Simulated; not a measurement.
# Y_Ca in CaO (Fm-3m), charge +1, part 2 of 2

One charge state (+1) of a substitutional impurity in CaO (Fm-3m), run in a cell of 54 host atoms with 1 Ca taken out and 1 Y put in.

Plane-wave PAW DFT, r2SCAN; relaxation and single points of a defect supercell at fixed charge in a uniform background.

So far: The structure; Geometry, r2SCAN.

## 3. Levels and charges at this geometry

Level of this step: plane-wave PAW DFT, r2SCAN; single point of a charged defect supercell on the structure relaxed with r2SCAN; PAW set soft_1.

Defect states can disperse in a cell of this size, so the energy is taken again at a 2×2×2 shifted mesh, on the relaxed structure. This run also reports how far each state near the gap is spread.

The sampling is now a 2×2×2 shifted mesh.

Input file qp1.point/input.yaml:

```yaml
crystal:
  checkpoint: "../qp1.relax.run"
  host: checkpoint
total_charge: 1
basis:
  ecutwfc: 500
  xc_grid: 2
hamiltonian:
  xc: r2scan
  pseudopotentials: { kind: paw, paw: { folder: soft_1 } }
kpoints:
  mp_grid: { grid: [2, 2, 2], shift: [0.5, 0.5, 0.5] }
scf:
  occupations: { method: fermi_dirac, width: 0.01 }
  max_iter: 100
output:
  forces: true
  eigenvalues: true
  charged_corrections:
    epsilon: 3.85
    static_epsilon: 16.67
    defect_position: [0.666667, 0.666667, 0.333333]
  eigenstates: { localisation: true }
  populations: true
  band_densities: [{ bands: [v1, v1] }, { bands: [c1, c1] }]
  write_density: true
  write_potential: true
  volumetric_format: npy
checkpoint:
  read: "../qp1.relax.run"
  write: "../qp1.point.run"
  compress: false
  write_wavefunctions: false
  write_every: 100000
```

Command:

```bash
dft run input.yaml --threads 4 --pin off --max-ram 7536MiB --backend cpu --events-out ev --progress --plain --runs-dir out
```

Numbers of over 12 decimals in the logs are rounded to 6 here.

The program printed:

```text
[...]
crystal.checkpoint: the structure is that of <dir>, a `relax` run, at its step 5: its result, under r2scan at a charge of 1 e; 54 atoms read, 0 with a starting moment; crystal.structure_sha256 for this input is
[...]
Crystal: 54 atoms, lattice volume = 744.345 Å³
Basis set: ecut = 500 eV, 18883 PW (Γ), exchange–correlation on 150×150×150 points (8 copies of the dense FFT grid, shifted against one another)
Bands: 270, of which v1, the nominal top of the filled ones, is band 216 counted from 1 (215 counted from 0)
Symmetry: 1 space group operations
[...]
k-points: 4 of 8 (time reversal used)
[...]
Stability of the state it starts from, as read at its close in the unpolarized treatment: not read negative (Ritz values of 1 − χ₀K, real part plus size of imaginary part, from 1.1 to 1.8, by its mixing steps under no symmetry)
[...]
SCF iter   6: F=-66690.015043 eV  HF=-66690.015043 eV  |F-HF|=9.02e-10  |Δ(HF+E_count)|=   1.25e-7  Δρ=1.43e-6  dr2=1.02e-8  dr2_τ=2.04e-9  ethr=2.31e-11  ⟨swp⟩=21.2  Hψ=8855  notcnv=0
SCF 1 converged in 6 iterations: F = -66690.015043 eV  dr2 = 1.02e-8
[...]
SCF converged after 6 iterations
Free energy (F): -66690.015043 eV
[...]
Internal energy: -66690.015043 eV  (E = F + TS)
E sigma→0 (E₀):  -66690.015043 eV
Fermi energy:    9.703423 eV
[...]
--- Forces (eV/Å), atoms counted from 1 ---
  atom   1  Ca    -0.00206729    -0.00212405     0.00183423
  atom   2  O      0.00004289     0.00006269    -0.00017363
  [... 25 atoms left out ...]
  atom  28  O     -0.00382181    -0.00148043    -0.00762008
  [... 3 atoms left out ...]
  atom  32  O     -0.00236888    -0.00852040    -0.00142617
  [... 1 atom left out ...]
  atom  34  O      0.00604098     0.00011895     0.00244291
  atom  35  Ca    -0.00266332    -0.00123236     0.00452203
  [... 8 atoms left out ...]
  atom  44  O     -0.00965395    -0.00255612    -0.00267767
  [... 1 atom left out ...]
  atom  46  O      0.00088020     0.00624212     0.00155585
  atom  47  Ca    -0.00261822    -0.00430776     0.00410027
  [... 2 atoms left out ...]
  atom  50  O      0.00137965     0.00063681     0.00815894
  atom  51  Y     -0.00138610    -0.00114370     0.00100199
  [... 1 atom left out ...]
  atom  53  Ca    -0.00585095    -0.00573798    -0.00071704
  [... 1 atom left out ...]
  max |Σ_I F_I| component: 7.28e-2 eV/Å
--- Charged-cell corrections in eV (Makov–Payne, q = +1.000 e, ε = 3.850 of the electrons, 16.670 with the ions) ---
[...]
E_corr1          = +0.595995  (monopole, q²α_M/2εL)
  F Makov-Payne    = n/a  (the rows are of the electrons' constant alone; dft place-levels tells what screens the charge)
[...]
--- Band table (eV) ---
[...]
[... further k-points left out ...]
--- Löwdin populations: 54 sites ---
  site symbol       q [e]
     0     Ca      8.3344
     1      O      7.3638
  [... 25 atoms left out ...]
    27      O      7.2008
  [... 3 atoms left out ...]
    31      O      7.2008
  [... 1 atom left out ...]
    33      O      7.2009
    34     Ca      8.3233
  [... 8 atoms left out ...]
    43      O      7.2008
  [... 1 atom left out ...]
    45      O      7.2009
    46     Ca      8.3233
  [... 2 atoms left out ...]
    49      O      7.2009
    50      Y     10.0617
  [... 1 atom left out ...]
    52     Ca      8.3233
  [... 1 atom left out ...]
  spilling = 0.017454 (of n_electrons = 432.000000)
--- Band densities, each state counted as filled ---
  window                                       electrons  max residual (eV)  cut levels
  bands: [v1, v1]                               2.000000             1.6e-9           1
  bands: [c1, c1]                               2.000000             1.7e-5           1
```

Wall time 1.8 min (4 threads of Arm Neoverse V1, shared host); peak memory 4.7 GiB; 6.6 min of CPU time.

In the SCF lines HF is the Harris–Foulkes energy and dr2 the Hartree energy of the density residual, in eV; the loop may stop once dr2 is under the threshold and the program's other checks hold. Hψ counts applications of the Hamiltonian.

Under r2SCAN at a 2×2×2 shifted mesh the largest force component on this structure is 0.01 eV/Å.

States next to the filling edge at the first k-point, on the run's own zero (eigenstates.tsv). The participation number counts the atoms that a state is spread over, of 54; bands count from 0.

```csv
spin,band,energy (eV),occupation,participation,largest share on,share
both,210,7.195,2.00,19.9,O26,0.10
both,211,7.195,2.00,19.9,O26,0.10
both,212,7.205,2.00,19.5,O16,0.08
both,213,7.326,2.00,25.2,O26,0.06
both,214,7.470,2.00,26.0,O26,0.05
both,215,7.470,2.00,26.0,O26,0.05
both,216,12.172,0.00,42.2,Y51,0.06
both,217,12.172,0.00,42.2,Y51,0.06
both,218,12.189,0.00,42.3,Y51,0.07
both,219,12.673,0.00,44.5,Y51,0.03
both,220,12.691,0.00,44.2,Y51,0.04
```

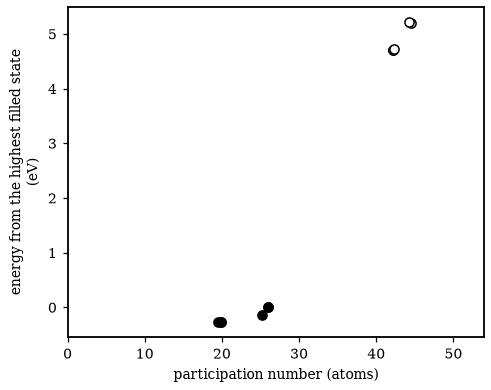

States next to the filling edge at the first k-point: energy against spread. Filled marks are occupied, open marks empty.

Under r2SCAN at the first k-point of a 2×2×2 shifted mesh, the highest filled state is spread over 26 of 54 atoms, and the lowest empty one, 4.70 eV above it, is spread over 42 of 54 atoms.

Valence electrons by atom (Löwdin), nearest atoms first, with the excess over far atoms of the same element, which can also hold differences between inequivalent host sites (the log counts sites from 0):

| atom | distance from the centre (Å) | electrons | excess |
| --- | --- | --- | --- |
| Y51 | 0.01 | 10.062 | - |
| O34 | 2.30 | 7.201 | -0.163 |
| O46 | 2.31 | 7.201 | -0.163 |
| O28 | 2.31 | 7.201 | -0.163 |
| O50 | 2.31 | 7.201 | -0.163 |
| O32 | 2.32 | 7.201 | -0.163 |
| O44 | 2.32 | 7.201 | -0.163 |
| Ca53 | 3.41 | 8.323 | -0.012 |

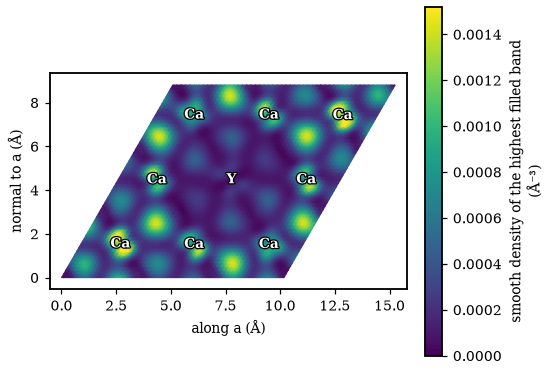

Smooth density of the highest filled band in the ac plane at fractional y = 0.667, through the centre, with atoms of Ca and Y within 0.45 Å of it.

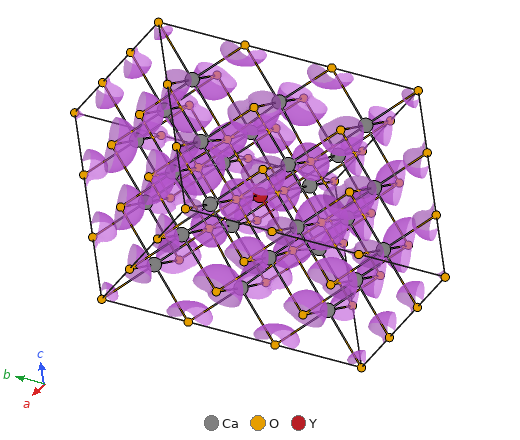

Surface of smooth density of the highest filled band = 0.0076 Å⁻³, which holds about 70 % of the integral of its size. Bonds to atoms that aren't drawn are left out.

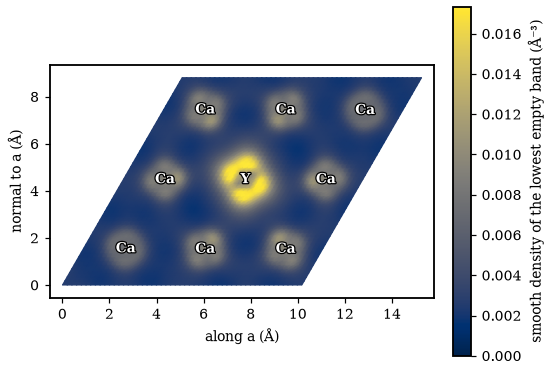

Smooth density of the lowest empty band in the ac plane at fractional y = 0.667, through the centre, with atoms of Ca and Y within 0.45 Å of it.

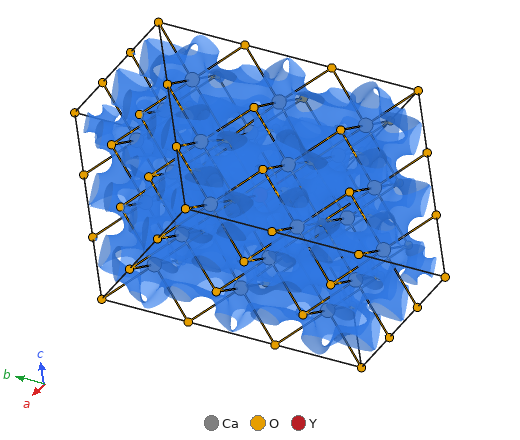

Surface of smooth density of the lowest empty band = 0.0026 Å⁻³, which holds about 70 % of the integral of its size. Bonds to atoms that aren't drawn are left out.

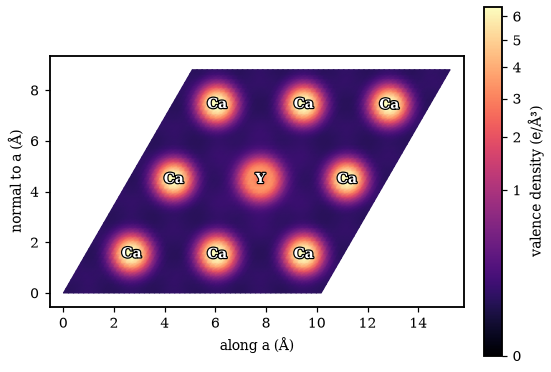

Valence density in the ac plane at fractional y = 0.667, through the centre, with atoms of Ca and Y within 0.45 Å of it. It is the smooth field of the valence electrons, not physical close to the nuclei. The colour scale is stretched toward low values.

From the caveats of place-levels on the r2SCAN run of this state at a 2×2×2 shifted mesh, each cut to its opening words:

- charge +1: how wide its charge is, is not read beside other atoms or cores, and a band state would take no correction
- charge +1: its alignment with the host at atomic sites is doubtful: the cell is too small to show whether the defect's potential has decayed: take a larger one

## 4. Summary of results

```json
{
 "charge": "+1",
 "total moment": "none, the run has no spin polarisation",
 "energy gained in the first finished relaxation of this state as set up": "1.16 eV, from the randomly displaced start",
 "largest displacement from the ideal sites": "0.09 Å",
 "neighbours of Y51": "O 2.31, O 2.31, O 2.31, O 2.31, O 2.31, O 2.31 Å",
 "move of Y51 off its site": "0.00 Å",
 "highest filled state at the first k-point": "spread over 26 of 54 atoms",
 "lowest empty state at the first k-point": "4.70 eV above it, spread over 42 of 54 atoms"
}
```

In words: At charge +1 the cell relaxes by 1.16 eV from its start (a figure that depends in part on that start) in its first finished relaxation; after the last one (r2SCAN) atoms stand up to 0.09 Å from the ideal sites; at the first k-point the highest filled state is spread over 26 of 54 atoms and the lowest empty one lies 4.70 eV above it. place-levels (r2SCAN) holds charge +1 at 0 μB, and puts (+1/0) at 4.24 eV (with band filling) above the valence top, with a gap of 4.20 eV. The energy fell by 1.163 eV from the randomly displaced start; against the sites as typed, O44 ends farthest off, by 0.09 Å, once the mean shift is taken out. Against a neutral run at the same places, place-levels reads the difference in charge as wide (3.39 Å where it is widest against the cell, wide from 1.44 Å); the carrier so read can be that of either run. Keep in mind: r2SCAN makes the gap too small and tends to spread out bound carriers.

[Logs are printed without paths, hosts, clocks, repeated set-up lines and the standing remarks that a program may print on its own settings, such as how far it seeks lower states.]

[Hosts, paths, dates, database ids (printed as entryN), source tags and the programs' standing remarks are cut or masked in the printed files.]

[A defect's name tells the site on which it was built; relaxed atoms can leave that site.]

[For some hosts the program warned that the k-mesh of the response run may be too coarse for force constants and the static dielectric constant; such warnings are not shown here.]
